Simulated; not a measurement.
# CH₂Ge (singlet): PBE, BLYP, r2SCAN, B97M-V, PBE0, B3LYP, wB97M-V, B2PLYP over vertical spin and charge gaps, def2-QZVPP

How well do these functionals follow the top wave-function level for CH₂Ge (singlet) over vertical spin and charge gaps?

Computed with an electronic-structure code, Gaussian basis. Level: def2-QZVPP, all electrons in the functionals, frozen cores in the correlation of double hybrids and RPA.

Plan: PBE, BLYP, r2SCAN, B97M-V, PBE0, B3LYP, wB97M-V, B2PLYP, at charge 0, singlet; charge 0, triplet; charge 1, doublet.

6 further runs of the same task are left out: 6 set aside as unsound or not needed.

## (1) What is computed

The geometry is a PBE0/def2-TZVP stationary point (not a proven minimum). No spin-orbit coupling is included. The filled d shell of Ge may be among the frozen orbitals whatever the setting's name suggests; the logs give the count.

4 atoms, charge 0, spin multiplicity 1.

Atoms are counted from 1 here; the program's logs count them from 0.

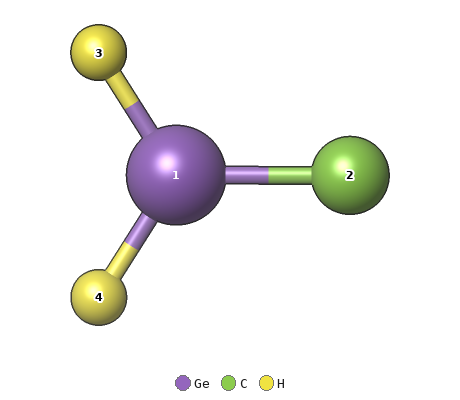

The geometry (germanium purple, carbon green, hydrogen yellow); atoms are numbered from 1 in the order of the file.

No dispersion term is added; B97M-V, wB97M-V hold VV10 nonlocal correlation. B3LYP takes the VWN-RPA correlation.

The geometry shown and the zero of energy belong to the point charge 0, singlet. The yardstick, RCCSD(T), and other wave-function levels (R restricted, U unrestricted, valence and pair active spaces) come from earlier runs.

## (2) PBE, charge 0, singlet

The input, in.yaml:

```yaml
crystal:
  periodic: [false, false, false]
  atoms:
    - {symbol: Ge, position_ang: [0.000000, 0.000000, 0.234821]}
    - {symbol: C, position_ang: [0.000000, 0.000000, -1.596582]}
    - {symbol: H, position_ang: [0.000000, 1.293054, 1.050973]}
    - {symbol: H, position_ang: [0.000000, -1.293054, 1.050973]}
basis:
  gaussian: {orbitals: "def2-QZVPP.json"}
magnetization: {spin_polarized: true, initial_magnetization: 0}
hamiltonian: {xc: {name: PBE}}
output: {orbitals: {seedname: orbitals}}
```

Run with:

```bash
dft run in.yaml --threads 2 --pin off --events-out ev --progress --plain --max-ram 24576MiB --backend cuda --devices 0, --max-vram 18GiB
```

The program printed:

```text
Functional definition: PBE
  name "PBE"
  cite "Perdew, Burke & Ernzerhof, Phys. Rev. Lett. 77, 3865 (1996) doi:10.1103/PhysRevLett.77.3865"
  parent pbe
  parameter kappa = 0.804
  parameter beta = 0.06672455060314922
  exchange = pbe_x(kappa = kappa, mu = beta*pi^2/3)
  correlation = pbe_c(beta = beta)
800 factors; their error is unknown
mean field evaluation 1: about -57567.8801 eV, gradient 3.4e1 eV
mean field evaluation 2: about -57522.5637 eV, gradient 7.9e1 eV
mean field evaluation 4: about -57572.6262 eV, gradient 1.1e1 eV
mean field evaluation 8: about -57573.2910 eV, gradient 3.6e-2 eV
mean field evaluation 16: about -57573.2815 eV, gradient 9.4e-6 eV
mean field evaluation 32: about -57573.3380 eV, gradient 3.2e-1 eV
mean field evaluation 64: about -57572.0464 eV, gradient 6.7e0 eV
mean field evaluation 96: about -57572.9183 eV, gradient 8.2e-1 eV
mean field evaluation 128: about -57570.2881 eV, gradient 1.6e0 eV
mean field evaluation 160: about -57573.3303 eV, gradient 4.4e-1 eV
mean field -57573.34713718 eV, -2115.7814826749 hartree, gradient 3.0e-6 eV, S^2 0.422174; 21 other end points of the search recorded, 0 dependent functions left out
reference -57573.34717563 eV, -2115.7814840882 hartree; 20, 20 occupied and 186, 186 virtual orbitals, 800 factors
Total energy: -57573.34717563 eV, -2115.7814840882 hartree
```

It took 12 s on 1 × H100 (card shared with other runs) with 2 threads of AMD EPYC 7R13, shared host; peak host memory 0.83 GiB.

From the report: ⟨S²⟩ of the determinant 0.422 (pure singlet: 0.00).

## (3) PBE, charge 0, triplet

in.yaml, as its differences from that of step 2:

```diff
@@ -9,3 +9,3 @@
   gaussian: {orbitals: "def2-QZVPP.json"}
-magnetization: {spin_polarized: true, initial_magnetization: 0}
+magnetization: {spin_polarized: true, initial_magnetization: 2}
 hamiltonian: {xc: {name: PBE}}
```

Same command.

The program printed:

```text
Functional definition: PBE
  name "PBE"
  cite "Perdew, Burke & Ernzerhof, Phys. Rev. Lett. 77, 3865 (1996) doi:10.1103/PhysRevLett.77.3865"
  parent pbe
  parameter kappa = 0.804
  parameter beta = 0.06672455060314922
  exchange = pbe_x(kappa = kappa, mu = beta*pi^2/3)
  correlation = pbe_c(beta = beta)
800 factors; their error is unknown
mean field evaluation 1: about -57567.4253 eV, gradient 3.4e1 eV
mean field evaluation 2: about -57520.9087 eV, gradient 8.0e1 eV
mean field evaluation 4: about -57569.2638 eV, gradient 2.2e1 eV
mean field evaluation 8: about -57573.0778 eV, gradient 5.1e-1 eV
mean field evaluation 16: about -57573.0700 eV, gradient 5.4e-4 eV
mean field evaluation 32: about -57569.6563 eV, gradient 1.0e0 eV
mean field evaluation 64: about -57572.7397 eV, gradient 5.8e0 eV
mean field -57573.06997382 eV, -2115.7712971093 hartree, gradient 3.7e-6 eV, S^2 2.004830; 7 other end points of the search recorded, 0 dependent functions left out
reference -57573.07001496 eV, -2115.7712986212 hartree; 21, 19 occupied and 185, 187 virtual orbitals, 800 factors
Total energy: -57573.07001496 eV, -2115.7712986212 hartree
```

Run time: 7.5 s. Hardware: 1 × H100 (card shared with other runs) with 2 threads of AMD EPYC 7R13, shared host; peak host memory 0.82 GiB.

From the report: ⟨S²⟩ of the determinant 2.005 (pure triplet: 2.00).

From charge 0, singlet: +0.277 eV.

## (4) PBE, charge 1, doublet

in.yaml, as its differences from that of step 3:

```diff
@@ -9,3 +9,4 @@
   gaussian: {orbitals: "def2-QZVPP.json"}
-magnetization: {spin_polarized: true, initial_magnetization: 2}
+total_charge: 1
+magnetization: {spin_polarized: true, initial_magnetization: 1}
 hamiltonian: {xc: {name: PBE}}
```

The command is unchanged.

The program printed, cut to the lines that bear on the results:

```text
Functional definition: PBE
  name "PBE"
  cite "Perdew, Burke & Ernzerhof, Phys. Rev. Lett. 77, 3865 (1996) doi:10.1103/PhysRevLett.77.3865"
  parent pbe
[...]
800 factors; their error is unknown
[...]
mean field -57564.30406729 eV, -2115.4491559862 hartree, gradient 2.0e-5 eV, S^2 1.202674; 18 other end points of the search recorded, 0 dependent functions left out
reference -57564.30411075 eV, -2115.4491575833 hartree; 20, 19 occupied and 186, 187 virtual orbitals, 800 factors
Total energy: -57564.30411075 eV, -2115.4491575833 hartree
```

Wall time 25 s (1 × H100 (card shared with other runs) with 2 threads of AMD EPYC 7R13, shared host); peak host memory 0.84 GiB.

From the report: ⟨S²⟩ of the determinant 1.203 (pure doublet: 0.75).

From charge 0, singlet: +9.043 eV.

## (5) BLYP, charge 0, singlet

in.yaml, as its differences from that of step 4:

```diff
@@ -9,5 +9,3 @@
   gaussian: {orbitals: "def2-QZVPP.json"}
-total_charge: 1
-magnetization: {spin_polarized: true, initial_magnetization: 1}
-hamiltonian: {xc: {name: PBE}}
-output: {orbitals: {seedname: orbitals}}
+magnetization: {spin_polarized: true, initial_magnetization: 0}
+hamiltonian: {xc: {name: BLYP}}
```

Same command.

The program printed, cut to the lines that bear on the results:

```text
Functional definition: BLYP
  name "BLYP"
  cite "Becke, Phys. Rev. A 38, 3098 (1988) doi:10.1103/PhysRevA.38.3098"
  cite "Lee, Yang & Parr, Phys. Rev. B 37, 785 (1988) doi:10.1103/PhysRevB.37.785"
[...]
800 factors; their error is unknown
[...]
mean field -57584.78978992 eV, -2116.2019924071 hartree, gradient 5.5e-6 eV, S^2 0.341295; 20 other end points of the search recorded, 0 dependent functions left out
reference -57584.79008864 eV, -2116.2020033848 hartree; 20, 20 occupied and 186, 186 virtual orbitals, 800 factors
Total energy: -57584.79008864 eV, -2116.2020033848 hartree
```

Run time: 12 s. Hardware: 1 × H100 (card shared with other runs) with 2 threads of AMD EPYC 7R13, shared host; peak host memory 0.83 GiB.

From the report: ⟨S²⟩ of the determinant 0.341 (pure singlet: 0.00).

## (6) BLYP, charge 0, triplet

in.yaml, as its differences from that of step 5:

```diff
@@ -9,3 +9,3 @@
   gaussian: {orbitals: "def2-QZVPP.json"}
-magnetization: {spin_polarized: true, initial_magnetization: 0}
+magnetization: {spin_polarized: true, initial_magnetization: 2}
 hamiltonian: {xc: {name: BLYP}}
```

Launched as before.

The program printed, cut to the lines that bear on the results:

```text
Functional definition: BLYP
  name "BLYP"
  cite "Becke, Phys. Rev. A 38, 3098 (1988) doi:10.1103/PhysRevA.38.3098"
  cite "Lee, Yang & Parr, Phys. Rev. B 37, 785 (1988) doi:10.1103/PhysRevB.37.785"
[...]
800 factors; their error is unknown
[...]
mean field -57584.42783089 eV, -2116.1886906580 hartree, gradient 6.1e-6 eV, S^2 2.004084; 7 other end points of the search recorded, 0 dependent functions left out
reference -57584.42813908 eV, -2116.1887019839 hartree; 21, 19 occupied and 185, 187 virtual orbitals, 800 factors
Total energy: -57584.42813908 eV, -2116.1887019839 hartree
```

Run time: 8 s. Hardware: 1 × H100 (card shared with other runs) with 2 threads of AMD EPYC 7R13, shared host; peak host memory 0.82 GiB.

From the report: ⟨S²⟩ of the determinant 2.004 (pure triplet: 2.00).

From charge 0, singlet: +0.362 eV.

## (7) BLYP, charge 1, doublet

in.yaml, as its differences from that of step 6:

```diff
@@ -9,3 +9,4 @@
   gaussian: {orbitals: "def2-QZVPP.json"}
-magnetization: {spin_polarized: true, initial_magnetization: 2}
+total_charge: 1
+magnetization: {spin_polarized: true, initial_magnetization: 1}
 hamiltonian: {xc: {name: BLYP}}
```

Launched as before.

The program printed, cut to the lines that bear on the results:

```text
Functional definition: BLYP
  name "BLYP"
  cite "Becke, Phys. Rev. A 38, 3098 (1988) doi:10.1103/PhysRevA.38.3098"
  cite "Lee, Yang & Parr, Phys. Rev. B 37, 785 (1988) doi:10.1103/PhysRevB.37.785"
[...]
800 factors; their error is unknown
[...]
mean field -57575.81565819 eV, -2115.8721991491 hartree, gradient 9.9e-6 eV, S^2 1.122402; 19 other end points of the search recorded, 0 dependent functions left out
reference -57575.81595869 eV, -2115.8722101920 hartree; 20, 19 occupied and 186, 187 virtual orbitals, 800 factors
Total energy: -57575.81595869 eV, -2115.8722101920 hartree
```

Run time: 8 s. Hardware: 1 × H100 (card shared with other runs) with 2 threads of AMD EPYC 7R13, shared host; peak host memory 0.8 GiB.

From the report: ⟨S²⟩ of the determinant 1.122 (pure doublet: 0.75).

From charge 0, singlet: +8.974 eV.

## (8) r2SCAN, charge 0, singlet

in.yaml, as its differences from that of step 7:

```diff
@@ -9,4 +9,3 @@
   gaussian: {orbitals: "def2-QZVPP.json"}
-total_charge: 1
-magnetization: {spin_polarized: true, initial_magnetization: 1}
-hamiltonian: {xc: {name: BLYP}}
+magnetization: {spin_polarized: true, initial_magnetization: 0}
+hamiltonian: {xc: {name: r2SCAN}}
```

Same command.

The program printed, cut to the lines that bear on the results:

```text
Functional definition: r2SCAN
  name "r2SCAN"
  cite "Furness, Kaplan, Ning, Perdew & Sun, J. Phys. Chem. Lett. 11, 8208 (2020) doi:10.1021/acs.jpclett.0c02405"
  cite "Furness, Kaplan, Ning, Perdew & Sun, J. Phys. Chem. Lett. 11, 9248 (2020) doi:10.1021/acs.jpclett.0c03077"
  parent r2scan
[...]
800 factors; their error is unknown
[...]
mean field -57582.37024985 eV, -2116.1130759497 hartree, gradient 3.5e-6 eV, S^2 0.584707; 15 other end points of the search recorded, 0 dependent functions left out
reference -57582.37026573 eV, -2116.1130765333 hartree; 20, 20 occupied and 186, 186 virtual orbitals, 800 factors
Total energy: -57582.37026573 eV, -2116.1130765333 hartree
```

Run time: 18 s. Hardware: 1 × H100 (card shared with other runs) with 2 threads of AMD EPYC 7R13, shared host; peak host memory 0.85 GiB.

From the report: ⟨S²⟩ of the determinant 0.585 (pure singlet: 0.00). The determinant is far from a pure spin state, so its energy mixes those of several spin states (harmless only where they are near-degenerate, as at dissociation).

## (9) r2SCAN, charge 0, triplet

in.yaml, as its differences from that of step 8:

```diff
@@ -9,3 +9,3 @@
   gaussian: {orbitals: "def2-QZVPP.json"}
-magnetization: {spin_polarized: true, initial_magnetization: 0}
+magnetization: {spin_polarized: true, initial_magnetization: 2}
 hamiltonian: {xc: {name: r2SCAN}}
```

Launched as before.

The program printed, cut to the lines that bear on the results:

```text
Functional definition: r2SCAN
  name "r2SCAN"
  cite "Furness, Kaplan, Ning, Perdew & Sun, J. Phys. Chem. Lett. 11, 8208 (2020) doi:10.1021/acs.jpclett.0c02405"
  cite "Furness, Kaplan, Ning, Perdew & Sun, J. Phys. Chem. Lett. 11, 9248 (2020) doi:10.1021/acs.jpclett.0c03077"
  parent r2scan
[...]
800 factors; their error is unknown
[...]
mean field -57582.15787829 eV, -2116.1052714388 hartree, gradient 8.6e-6 eV, S^2 2.018507; 6 other end points of the search recorded, 0 dependent functions left out
reference -57582.15789450 eV, -2116.1052720346 hartree; 21, 19 occupied and 185, 187 virtual orbitals, 800 factors
Total energy: -57582.15789450 eV, -2116.1052720346 hartree
```

Wall time 15 s (1 × H100 (card shared with other runs) with 2 threads of AMD EPYC 7R13, shared host); peak host memory 0.85 GiB.

From the report: ⟨S²⟩ of the determinant 2.019 (pure triplet: 2.00).

From charge 0, singlet: +0.212 eV.

## (10) r2SCAN, charge 1, doublet

in.yaml, as its differences from that of step 9:

```diff
@@ -9,3 +9,4 @@
   gaussian: {orbitals: "def2-QZVPP.json"}
-magnetization: {spin_polarized: true, initial_magnetization: 2}
+total_charge: 1
+magnetization: {spin_polarized: true, initial_magnetization: 1}
 hamiltonian: {xc: {name: r2SCAN}}
```

The command is unchanged.

The program printed, cut to the lines that bear on the results:

```text
Functional definition: r2SCAN
  name "r2SCAN"
  cite "Furness, Kaplan, Ning, Perdew & Sun, J. Phys. Chem. Lett. 11, 8208 (2020) doi:10.1021/acs.jpclett.0c02405"
  cite "Furness, Kaplan, Ning, Perdew & Sun, J. Phys. Chem. Lett. 11, 9248 (2020) doi:10.1021/acs.jpclett.0c03077"
  parent r2scan
[...]
800 factors; their error is unknown
[...]
mean field -57573.44525627 eV, -2115.7850884853 hartree, gradient 3.8e-6 eV, S^2 1.373606; 15 other end points of the search recorded, 0 dependent functions left out
reference -57573.44527243 eV, -2115.7850890788 hartree; 20, 19 occupied and 186, 187 virtual orbitals, 800 factors
Total energy: -57573.44527243 eV, -2115.7850890788 hartree
```

Run time: 10 s. Hardware: 1 × H100 (card shared with other runs) with 2 threads of AMD EPYC 7R13, shared host; peak host memory 0.85 GiB.

From the report: ⟨S²⟩ of the determinant 1.374 (pure doublet: 0.75). The determinant is far from a pure spin state, so its energy mixes those of several spin states (harmless only where they are near-degenerate, as at dissociation).

From charge 0, singlet: +8.925 eV.

## (11) B97M-V, charge 0, singlet

in.yaml, as its differences from that of step 10:

```diff
@@ -9,4 +9,3 @@
   gaussian: {orbitals: "def2-QZVPP.json"}
-total_charge: 1
-magnetization: {spin_polarized: true, initial_magnetization: 1}
-hamiltonian: {xc: {name: r2SCAN}}
+magnetization: {spin_polarized: true, initial_magnetization: 0}
+hamiltonian: {xc: {name: B97M-V}}
```

Launched as before.

The program printed, cut to the lines that bear on the results:

```text
Functional definition: B97M-V
  name "B97M-V"
  cite "Mardirossian & Head-Gordon, J. Chem. Phys. 142, 074111 (2015) doi:10.1063/1.4907719"
  cite "Becke, J. Chem. Phys. 107, 8554 (1997) doi:10.1063/1.475007"
  cite "Vydrov & Van Voorhis, J. Chem. Phys. 133, 244103 (2010) doi:10.1063/1.3521275"
  # Of w^i u^j: cxij and so on, Table III.
[...]
  gx(w, u) = cx00 + cx01*u + cx02*u^2 + (cx10 + cx11*u)*w
  gss(w, u) = css00 + css02*u^2 + css10*w + (css32*w^3 + css42*w^4)*u^2
  gos(w, u) = cos00 + cos01*u + cos03*u^3 + cos10*w + cos32*w^3*u^2
[...]
      + integral(e_c_pw_mod_opposite_spin*gos(b97_w_opposite, b97_u_opposite)) + vv10(b, c)
800 factors; their error is unknown
[...]
mean field -57572.80924331 eV, -2115.7617154399 hartree, gradient 5.8e-6 eV, S^2 0.343877; 14 other end points of the search recorded, 0 dependent functions left out
reference -57572.80929946 eV, -2115.7617175033 hartree; 20, 20 occupied and 186, 186 virtual orbitals, 800 factors
Total energy: -57572.80929946 eV, -2115.7617175033 hartree
```

It took 12 s on 1 × H100 (card shared with other runs) with 2 threads of AMD EPYC 7R13, shared host; peak host memory 0.9 GiB.

From the report: ⟨S²⟩ of the determinant 0.344 (pure singlet: 0.00).

## (12) B97M-V, charge 0, triplet

in.yaml, as its differences from that of step 11:

```diff
@@ -9,3 +9,3 @@
   gaussian: {orbitals: "def2-QZVPP.json"}
-magnetization: {spin_polarized: true, initial_magnetization: 0}
+magnetization: {spin_polarized: true, initial_magnetization: 2}
 hamiltonian: {xc: {name: B97M-V}}
```

Same command.

The program printed, cut to the lines that bear on the results:

```text
Functional definition: B97M-V
  name "B97M-V"
  cite "Mardirossian & Head-Gordon, J. Chem. Phys. 142, 074111 (2015) doi:10.1063/1.4907719"
  cite "Becke, J. Chem. Phys. 107, 8554 (1997) doi:10.1063/1.475007"
  cite "Vydrov & Van Voorhis, J. Chem. Phys. 133, 244103 (2010) doi:10.1063/1.3521275"
  # Of w^i u^j: cxij and so on, Table III.
[...]
  gx(w, u) = cx00 + cx01*u + cx02*u^2 + (cx10 + cx11*u)*w
  gss(w, u) = css00 + css02*u^2 + css10*w + (css32*w^3 + css42*w^4)*u^2
  gos(w, u) = cos00 + cos01*u + cos03*u^3 + cos10*w + cos32*w^3*u^2
[...]
      + integral(e_c_pw_mod_opposite_spin*gos(b97_w_opposite, b97_u_opposite)) + vv10(b, c)
800 factors; their error is unknown
[...]
mean field -57572.56524977 eV, -2115.7527488429 hartree, gradient 6.2e-6 eV, S^2 2.007517; 4 other end points of the search recorded, 0 dependent functions left out
reference -57572.56530875 eV, -2115.7527510103 hartree; 21, 19 occupied and 185, 187 virtual orbitals, 800 factors
Total energy: -57572.56530875 eV, -2115.7527510103 hartree
```

Run time: 8.5 s. Hardware: 1 × H100 (card shared with other runs) with 2 threads of AMD EPYC 7R13, shared host; peak host memory 0.89 GiB.

From the report: ⟨S²⟩ of the determinant 2.008 (pure triplet: 2.00).

From charge 0, singlet: +0.244 eV.

## (13) B97M-V, charge 1, doublet

in.yaml, as its differences from that of step 12:

```diff
@@ -9,3 +9,4 @@
   gaussian: {orbitals: "def2-QZVPP.json"}
-magnetization: {spin_polarized: true, initial_magnetization: 2}
+total_charge: 1
+magnetization: {spin_polarized: true, initial_magnetization: 1}
 hamiltonian: {xc: {name: B97M-V}}
```

The command is unchanged.

The program printed, cut to the lines that bear on the results:

```text
Functional definition: B97M-V
  name "B97M-V"
  cite "Mardirossian & Head-Gordon, J. Chem. Phys. 142, 074111 (2015) doi:10.1063/1.4907719"
  cite "Becke, J. Chem. Phys. 107, 8554 (1997) doi:10.1063/1.475007"
  cite "Vydrov & Van Voorhis, J. Chem. Phys. 133, 244103 (2010) doi:10.1063/1.3521275"
  # Of w^i u^j: cxij and so on, Table III.
[...]
  gx(w, u) = cx00 + cx01*u + cx02*u^2 + (cx10 + cx11*u)*w
  gss(w, u) = css00 + css02*u^2 + css10*w + (css32*w^3 + css42*w^4)*u^2
  gos(w, u) = cos00 + cos01*u + cos03*u^3 + cos10*w + cos32*w^3*u^2
[...]
      + integral(e_c_pw_mod_opposite_spin*gos(b97_w_opposite, b97_u_opposite)) + vv10(b, c)
800 factors; their error is unknown
[...]
mean field -57563.75069021 eV, -2115.4288197537 hartree, gradient 9.6e-6 eV, S^2 1.059396; 10 other end points of the search recorded, 0 dependent functions left out
reference -57563.75075245 eV, -2115.4288220410 hartree; 20, 19 occupied and 186, 187 virtual orbitals, 800 factors
Total energy: -57563.75075245 eV, -2115.4288220410 hartree
```

It took 21 s on 1 × H100 (card shared with other runs) with 2 threads of AMD EPYC 7R13, shared host; peak host memory 0.88 GiB.

From the report: ⟨S²⟩ of the determinant 1.059 (pure doublet: 0.75).

From charge 0, singlet: +9.059 eV.

## (14) PBE0, charge 0, singlet

in.yaml, as its differences from that of step 13:

```diff
@@ -9,4 +9,4 @@
   gaussian: {orbitals: "def2-QZVPP.json"}
-total_charge: 1
-magnetization: {spin_polarized: true, initial_magnetization: 1}
-hamiltonian: {xc: {name: B97M-V}}
+magnetization: {spin_polarized: true, initial_magnetization: 0}
+hamiltonian: {xc: {name: PBE0}}
+output: {orbitals: {seedname: orbitals}}
```

The command is unchanged.

The program printed, cut to the lines that bear on the results:

```text
Functional definition: PBE0
  name "PBE0"
  cite "Adamo & Barone, J. Chem. Phys. 110, 6158 (1999) doi:10.1063/1.478522"
  cite "Perdew, Burke & Ernzerhof, Phys. Rev. Lett. 77, 3865 (1996) doi:10.1103/PhysRevLett.77.3865"
  parent pbe
[...]
847 factors; their error is unknown
[...]
mean field -57574.65446041 eV, -2115.8295259176 hartree, gradient 9.9e-6 eV, S^2 0.475528; 8 other end points of the search recorded, 0 dependent functions left out
reference -57574.65448904 eV, -2115.8295269698 hartree; 20, 20 occupied and 186, 186 virtual orbitals, 847 factors
Total energy: -57574.65448904 eV, -2115.8295269698 hartree
```

Wall time 17 s (1 × H100 (card shared with other runs) with 2 threads of AMD EPYC 7R13, shared host); peak host memory 0.84 GiB.

From the report: ⟨S²⟩ of the determinant 0.476 (pure singlet: 0.00).

## (15) PBE0, charge 0, triplet

in.yaml, as its differences from that of step 14:

```diff
@@ -9,3 +9,3 @@
   gaussian: {orbitals: "def2-QZVPP.json"}
-magnetization: {spin_polarized: true, initial_magnetization: 0}
+magnetization: {spin_polarized: true, initial_magnetization: 2}
 hamiltonian: {xc: {name: PBE0}}
```

Launched as before.

The program printed:

```text
Functional definition: PBE0
  name "PBE0"
  cite "Adamo & Barone, J. Chem. Phys. 110, 6158 (1999) doi:10.1063/1.478522"
  cite "Perdew, Burke & Ernzerhof, Phys. Rev. Lett. 77, 3865 (1996) doi:10.1103/PhysRevLett.77.3865"
  parent pbe
  parameter a = 0.25
  parameter kappa = 0.804
  parameter beta = 0.06672455060314922
  exchange = (1 - a)*pbe_x(kappa = kappa, mu = beta*pi^2/3) + a*exact_x
  correlation = pbe_c(beta = beta)
847 factors; their error is unknown
mean field evaluation 1: about -57571.1743 eV, gradient 2.5e1 eV
mean field evaluation 2: about -57553.0488 eV, gradient 5.4e1 eV
mean field evaluation 4: about -57574.3448 eV, gradient 2.0e0 eV
mean field evaluation 8: about -57574.3687 eV, gradient 1.4e-1 eV
mean field evaluation 16: about -57574.5114 eV, gradient 6.9e-5 eV
mean field -57574.51143782 eV, -2115.8242699343 hartree, gradient 4.7e-6 eV, S^2 2.005960; 1 other end points of the search recorded, 0 dependent functions left out
reference -57574.51146794 eV, -2115.8242710414 hartree; 21, 19 occupied and 185, 187 virtual orbitals, 847 factors
Total energy: -57574.51146794 eV, -2115.8242710414 hartree
```

Run time: 8 s. Hardware: 1 × H100 (card shared with other runs) with 2 threads of AMD EPYC 7R13, shared host; peak host memory 0.84 GiB.

From the report: ⟨S²⟩ of the determinant 2.006 (pure triplet: 2.00).

From charge 0, singlet: +0.143 eV.

(Part 1 of 2 ends here.)
